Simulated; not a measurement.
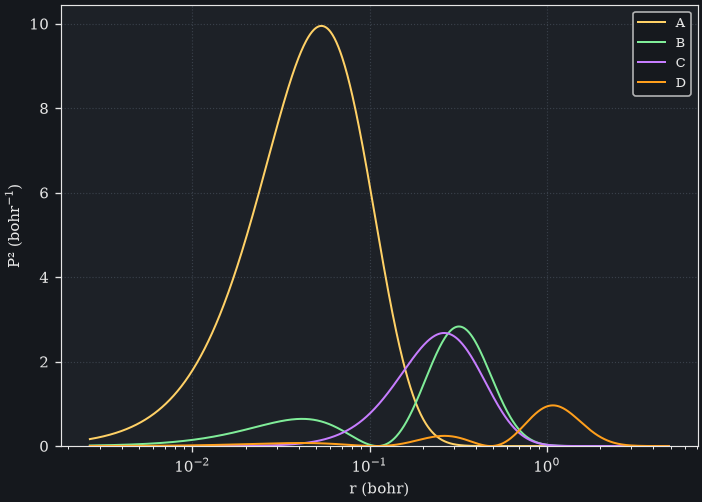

System: the potassium ion K⁺, configuration [Ar]. Theory: non-relativistic Kohn-Sham, SCAN, spin-unpolarised, spherical densities, point nucleus (computed with the in-house radial solver).

The plot shows the radial probability densities P² of 2p, 3s, 1s and 2s.

Q: Which curve belongs to which orbital?

Answer: A is 1s; B is 2s; C is 2p; D is 3s. 1s: outer maximum at 0.0535 bohr, ⟨r⟩ = 0.0816 bohr, 0 nodes, eigenvalue −3528 eV; 2p: outer maximum at 0.264 bohr, ⟨r⟩ = 0.351 bohr, 0 nodes, eigenvalue −290.0 eV; 2s: outer maximum at 0.320 bohr, ⟨r⟩ = 0.389 bohr, 1 node, eigenvalue −362.8 eV; 3s: outer maximum at 1.08 bohr, ⟨r⟩ = 1.28 bohr, 2 nodes, eigenvalue −42.5 eV.

Timing: the run behind this took 5.3 s on one thread (processor not recorded).
